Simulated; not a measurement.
**Run report: Ge3O4 (charge +1), single-point calculation**

The run: single-point calculation of Ge3O4, charge +1, multiplicity 2. Method and program: UKS PBE0-D4/def2-SVP.

The geometry comes from this level: r2SCAN-D4/def2-SVP.

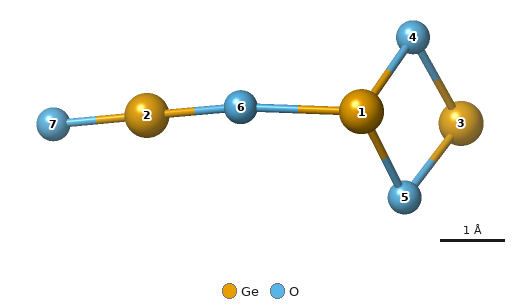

The input geometry (ball-and-stick view, seen at a tilt; atoms are numbered from 1 in the order of the input). Sticks mark near contacts. Bond lengths as drawn: Ge–O 1.61 to 1.91 Å.

### Summary

```tsv
quantity	value
outcome	converged
total energy	−177677.5719 eV
mean-field energy	−177677.3416 eV
dispersion energy	−0.2303 eV
⟨S²⟩	0.758
SCF solution under orbital rotations	stable
HOMO (either spin)	−12.06 eV
LUMO (either spin)	−9.58 eV
hardware	4 threads of Arm Neoverse V1, 23 GiB of memory available, shared host
wall time	12 s (CPU time 45 s)
peak memory	0.77 GiB
```

### The input
```yaml
crystal:
  periodic: [false, false, false]
  atoms:
    - {symbol: Ge, position_ang: [-0.895876, 0.942213, -0.653104]}
    - {symbol: Ge, position_ang: [2.327026, -0.093935, 0.332152]}
    - {symbol: Ge, position_ang: [-2.639448, -0.861967, 0.194707]}
    - {symbol: O, position_ang: [-1.906350, 0.714380, 0.821393]}
    - {symbol: O, position_ang: [-1.549833, -0.616325, -1.278409]}
    - {symbol: O, position_ang: [0.942340, 0.683930, -0.195611]}
    - {symbol: O, position_ang: [3.722131, -0.768306, 0.778871]}
basis:
  gaussian: {orbitals: def2-SVP, initial_orbitals: start.molden}
total_charge: 1
magnetization: {spin_polarized: true, initial_magnetization: 1}
hamiltonian: {xc: pbe0, dispersion: d4}
output: {orbitals: {seedname: orbitals}}
```

Command:
```bash
dft run in.yaml --threads 4 --pin off --events-out ev --progress --plain --max-ram 4787MiB
```

### Output
```
Functional definition: PBE0
  name "PBE0"
  cite "Adamo & Barone, J. Chem. Phys. 110, 6158 (1999) doi:10.1063/1.478522"
  cite "Perdew, Burke & Ernzerhof, Phys. Rev. Lett. 77, 3865 (1996) doi:10.1103/PhysRevLett.77.3865"
  parent pbe
  parameter a = 0.25
  parameter kappa = 0.804
  parameter beta = 0.06672455060314922
  exchange = (1 - a)*pbe_x(kappa = kappa, mu = beta*pi^2/3) + a*exact_x
  correlation = pbe_c(beta = beta)
1452 factors; integrals over basis functions are off by at most 8.3e-4 eV
mean field evaluation 1: about -177626.6836 eV, gradient 1.0e2 eV
mean field evaluation 2: about -177651.2575 eV, gradient 3.6e1 eV
mean field evaluation 4: about -177676.4493 eV, gradient 5.8e0 eV
mean field evaluation 8: about -177677.3416 eV, gradient 3.9e-3 eV
mean field evaluation 16: about -177676.3841 eV, gradient 1.5e1 eV
mean field evaluation 32: about -177677.3416 eV, gradient 8.9e-4 eV
mean field -177677.34158482 eV, -6529.5218692144 hartree, gradient 1.7e-5 eV, S^2 0.758238; 1 other end points of the search recorded, 0 dependent functions left out
reference -177677.34161535 eV, -6529.5218703365 hartree; 64, 63 occupied and 88, 89 virtual orbitals, 1452 factors
Total energy: -177677.57194971 eV, -6529.5303349679 hartree
```

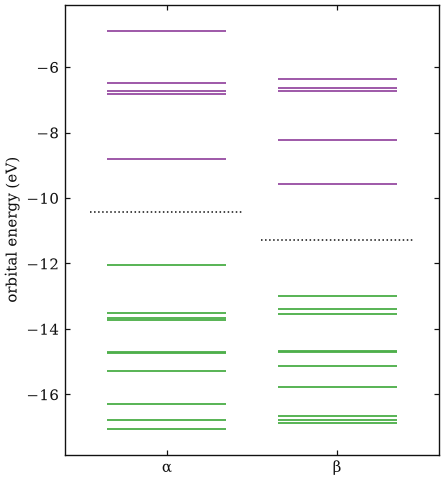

Orbital energies near the frontier for α and β spins; the dotted line parts filled from empty levels, and levels within 0.02 eV of each other stand side by side. α: highest filled −12.06 eV, lowest empty −8.82 eV, 3.24 eV apart; β: highest filled −12.99 eV, lowest empty −9.58 eV, 3.41 eV apart.
